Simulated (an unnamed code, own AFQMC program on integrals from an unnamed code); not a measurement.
# CH₂Ge (singlet): quantum Monte Carlo beside coupled cluster at distance Ge1–C2 = 2.227 Å, cc-pVDZ, part 2 of 2

unnamed code, Gaussian basis, and an in-house AFQMC program on its integrals; all values are calculated; cc-pVDZ, frozen cores. The steps go on from the part before.

### Step 13. CCSD(T) on UHF

in.yaml reads:

```yaml
crystal:
  periodic: [false, false, false]
  atoms:
    - {symbol: Ge, position_ang: [0.000000, 0.000000, 0.374283]}
    - {symbol: C, position_ang: [0.000000, 0.000000, -1.852717]}
    - {symbol: H, position_ang: [0.000000, -0.912198, -2.448314]}
    - {symbol: H, position_ang: [0.000000, 0.912198, -2.448314]}
basis:
  gaussian: {orbitals: cc-pVDZ}
magnetization: {spin_polarized: true, initial_magnetization: 0}
correlation: {method: ccsd_t, electrons: outside_noble_gas, hamiltonian_folder: ham}
```

Started as:

```console
> dft run in.yaml --threads 1 --pin off --events-out ev --progress --plain --max-ram 1382MiB
```

The log of the run, shortened:

```text
Functional definition: HF
  name "HF"
  cite "Fock, Z. Phys. 61, 126 (1930) doi:10.1007/BF01340294"
  parent pbe
[...]
548 factors; integrals over basis functions are off by at most 1.3e-3 eV
[...]
mean field -57532.35817819 eV, -2114.2751662156 hartree, gradient 1.8e-6 eV, S^2 0.893161; 22 other end points of the search recorded, 0 dependent functions left out
determinant -57532.35817819 eV, -2114.2751662156 hartree, with singles and doubles -57538.20441769 eV, -2114.4900115545 hartree
determinant -57532.22917133 eV, -2114.2704253009 hartree, with singles and doubles -57537.86092112 eV, -2114.4773882882 hartree
determinant -57530.66271381 eV, -2114.2128590488 hartree, with singles and doubles -57535.84472481 eV, -2114.4032944407 hartree
determinant -57529.74601731 eV, -2114.1791710736 hartree, with singles and doubles -57535.51319606 eV, -2114.3911109835 hartree
[...]
determinant -57529.20586573 eV, -2114.1593208691 hartree, with singles and doubles -57534.65300729 eV, -2114.3594996294 hartree
determinant -57532.35817819 eV, -2114.2751662156 hartree, with singles and doubles -57538.25565106 eV, -2114.4918943461 hartree
determinant -57532.22917133 eV, -2114.2704253009 hartree, with singles and doubles -57537.86067558 eV, -2114.4773792649 hartree
determinant -57531.18634288 eV, -2114.2321020621 hartree, with singles and doubles -57538.25831786 eV, -2114.4919923489 hartree
15 core orbitals not correlated: weight in the atoms' cores, before any rotation towards them, 1.000 or more for the frozen orbitals, at most 0.000 for the correlated occupied ones
reference -57532.35817819 eV, -2114.2751662156 hartree; 5, 5 occupied and 31, 31 virtual orbitals, 548 factors
second order -4.75490437 eV of doubles, -0.00000000 eV of singles
cycle   1  -5.89747050 eV  change    2.4e-6 eV  update   3.4e-6
perturbative correction -0.26085983 eV, -0.0095864220 hartree
Total energy: -57538.51650852 eV, -2114.5014806810 hartree
```

Wall time 14 s (1 thread of Intel Xeon Platinum 8488C (Sapphire Rapids), shared host).

From the report: ⟨S²⟩ of the determinant 0.893 (pure singlet: 0.00); correlation -6.1583 eV; T1 0.066; largest double amplitude 0.22. The determinant is far from a pure spin state, so its energy mixes those of several spin states (harmless only where they are near-degenerate, as at dissociation).

This run also writes the integrals to the folder ham.

### Step 14. CCSDT(Q) on UHF

in.yaml: that of step 13 with these lines changed.

```diff
@@ -10,2 +10,2 @@
 magnetization: {spin_polarized: true, initial_magnetization: 0}
-correlation: {method: ccsd_t, electrons: outside_noble_gas, hamiltonian_folder: ham}
+correlation: {method: ccsdt_q, electrons: outside_noble_gas}
```

The command is unchanged.

The log of the run, shortened:

```text
Functional definition: HF
  name "HF"
  cite "Fock, Z. Phys. 61, 126 (1930) doi:10.1007/BF01340294"
  parent pbe
[...]
969 factors; integrals over basis functions are off by at most 1.6e-7 eV
[...]
mean field -57532.35821999 eV, -2114.2751677516 hartree, gradient 3.0e-6 eV, S^2 0.893160; 22 other end points of the search recorded, 0 dependent functions left out
determinant -57532.35821999 eV, -2114.2751677516 hartree, with singles and doubles -57538.20444680 eV, -2114.4900126242 hartree
determinant -57532.22921212 eV, -2114.2704267999 hartree, with singles and doubles -57537.86095225 eV, -2114.4773894323 hartree
determinant -57530.66275639 eV, -2114.2128606137 hartree, with singles and doubles -57535.84474660 eV, -2114.4032952413 hartree
determinant -57529.74606850 eV, -2114.1791729549 hartree, with singles and doubles -57535.51321870 eV, -2114.3911118158 hartree
[...]
determinant -57532.35821999 eV, -2114.2751677516 hartree, with singles and doubles -57538.25568082 eV, -2114.4918954397 hartree
determinant -57532.22921212 eV, -2114.2704267999 hartree, with singles and doubles -57537.86070615 eV, -2114.4773803881 hartree
determinant -57531.18638212 eV, -2114.2321035040 hartree, with singles and doubles -57538.25834435 eV, -2114.4919933224 hartree
15 core orbitals not correlated: weight in the atoms' cores, before any rotation towards them, 1.000 or more for the frozen orbitals, at most 0.000 for the correlated occupied ones
reference -57532.35821999 eV, -2114.2751677516 hartree; 5, 5 occupied and 31, 31 virtual orbitals, 969 factors
second order -4.75491534 eV of doubles, -0.00000000 eV of singles
cycle   1  -5.38447904 eV  change   -6.3e-1 eV  update   9.1e-2
[...]
cycle  23  -6.31875376 eV  change    4.8e-7 eV  update   4.1e-7
perturbative correction -0.05920149 eV, -0.0021756147 hartree
Total energy: -57538.73617524 eV, -2114.5095532838 hartree
```

It took 34 s on 1 thread of Intel Xeon Platinum 8488C (Sapphire Rapids), shared host; peak memory 0.26 GiB.

From the report: ⟨S²⟩ of the determinant 0.893 (pure singlet: 0.00); correlation -6.3780 eV; T1 0.108; largest double amplitude 0.46. The determinant is far from a pure spin state, so its energy mixes those of several spin states (harmless only where they are near-degenerate, as at dissociation).

### Step 15. Phaseless AFQMC, single-determinant trial on UHF

It reads the integrals that the CCSD(T) run on this determinant wrote.

Started as:

```console
> afqmc ham --method phaseless --trial hf --walkers 140 --populations 1 --least-time 40 --time-step 0.005 --steps-per-block 20 --equilibration-blocks 112 --max-blocks 600 --target-error 0.00114 --factor-cut 1e-05 --start spin_pure --seed 7141 --taylor-order 6
```

The log of the run:

```text
orbitals 36  electrons 5 5  factors 278 of 548
reference energy -2114.27516622 Eh
CCSD correlation -0.21672798 Eh in 15 cycles, weight of the determinant in the CISD state 0.7657
energy of the start -2114.285164 Eh
 block  time / (1/Eh)  mean weight  energy / Eh
     1     0.100  1.0006  -2114.325782
     2     0.200  1.0013  -2114.361710
     3     0.300  1.0009  -2114.391566
     4     0.400  1.0007  -2114.416294
     5     0.500  1.0000  -2114.431015
     6     0.600  1.0008  -2114.458104
     7     0.700  1.0016  -2114.452458
     8     0.800  1.0017  -2114.469944
     9     0.900  1.0012  -2114.476195
    10     1.000  1.0001  -2114.478008
    18     1.800  1.0009  -2114.477658
    35     3.500  1.0001  -2114.498773
    52     5.200  0.9994  -2114.510660
    69     6.900  1.0005  -2114.511230
    86     8.600  1.0004  -2114.517856
   103    10.300  1.0010  -2114.544722
   120    12.000  0.9984  -2114.521306
   137    13.700  0.9994  -2114.494635
   154    15.400  1.0002  -2114.484333
   171    17.100  1.0007  -2114.521376
   188    18.800  0.9997  -2114.532733
   205    20.500  0.9994  -2114.520568
   222    22.200  1.0006  -2114.520708
   239    23.900  0.9996  -2114.514204
   256    25.600  1.0009  -2114.508519
   273    27.300  0.9998  -2114.508121
   290    29.000  1.0006  -2114.496572
   307    30.700  0.9984  -2114.509612
   324    32.400  0.9995  -2114.509563
   341    34.100  0.9990  -2114.497568
   358    35.800  1.0006  -2114.529268
   375    37.500  1.0008  -2114.499387
   392    39.200  1.0000  -2114.501248
   409    40.900  0.9994  -2114.500546
   426    42.600  1.0018  -2114.514488
   443    44.300  0.9998  -2114.495057
   460    46.000  0.9992  -2114.518603
   477    47.700  1.0005  -2114.496780
   494    49.400  1.0000  -2114.494466
   511    51.100  0.9994  -2114.500778
   528    52.800  1.0005  -2114.485215
   545    54.500  0.9994  -2114.499424
   562    56.200  0.9998  -2114.516298
   579    57.900  0.9995  -2114.504077
   596    59.600  0.9997  -2114.498821
   613    61.300  1.0005  -2114.542783
   630    63.000  1.0010  -2114.485767
   647    64.700  0.9998  -2114.498413
   664    66.400  0.9993  -2114.494845
   681    68.100  0.9990  -2114.529522
   698    69.800  1.0010  -2114.501631
blocks merged  error / Eh  count
     1  0.000678  600
     2  0.000912  300
     4  0.001203  150
     8  0.001547  75
    16  0.001892  37
    32  0.002021  18
    64  0.002174  9
energy -2114.509077 +/- 0.002021 Eh
```

Energy -57538.7232 ± 0.0550 eV. Caveats: constraint bias not in the error; error above the target.

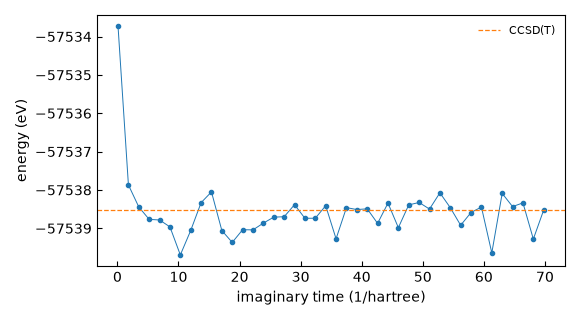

Block energies along the walk.

### Step 16. All levels side by side

On the RHF determinant, counted from CCSDT(Q) (a yardstick, not exact):

| level | energy (eV) | from CCSDT(Q) (kcal/mol) | statistical error (kcal/mol) |
| --- | --- | --- | --- |
| HF | -57531.1863 | +174.05 |  |
| MP2 | -57537.4567 | +29.45 |  |
| CCSD | -57538.2581 | +10.97 |  |
| CCSD(T) | -57538.6645 | +1.60 |  |
| CCSDT(Q) | -57538.7340 | 0.00 |  |
| Free-projection AFQMC, CISD trial, step 0.03, 70 walkers | -57538.6974 | +0.84 | 0.67 |

On the UHF determinant, counted from CCSDT(Q) (a yardstick, not exact):

| level | energy (eV) | from CCSDT(Q) (kcal/mol) | statistical error (kcal/mol) |
| --- | --- | --- | --- |
| HF | -57532.3582 | +147.08 |  |
| MP2 | -57537.1131 | +37.43 |  |
| CCSD | -57538.2556 | +11.08 |  |
| CCSD(T) | -57538.5165 | +5.07 |  |
| CCSDT(Q) | -57538.7362 | 0.00 |  |
| Phaseless AFQMC, single-determinant trial, step 0.005, 140 walkers | -57538.7232 | +0.30 | 1.27 |

The functionals' totals stand on their own zeros and serve differences with other points: PBE -57573.709 eV; r2SCAN -57582.612 eV; PBE0 -57575.115 eV; B3LYP -57585.073 eV; wB97M-V -57579.809 eV; B2PLYP -57571.031 eV.

### Step 17. Outcome

The summary covers parts 1 to 2.

| quantity | value |
| --- | --- |
| CCSD(T) on RHF from CCSDT(Q) | +1.60 kcal/mol |
| Free-projection AFQMC, CISD trial on RHF from CCSDT(Q) | +0.84 ± 0.67 kcal/mol |
| CCSD(T) on UHF from CCSDT(Q) | +5.07 kcal/mol |
| Phaseless AFQMC, single-determinant trial on UHF from CCSDT(Q) | +0.30 ± 1.27 kcal/mol |

Free projection has no constraint; at the last time it gives +0.84 ± 0.67 kcal/mol. Error bars are statistical and leave out the constraint, the time step and what remains of the start.
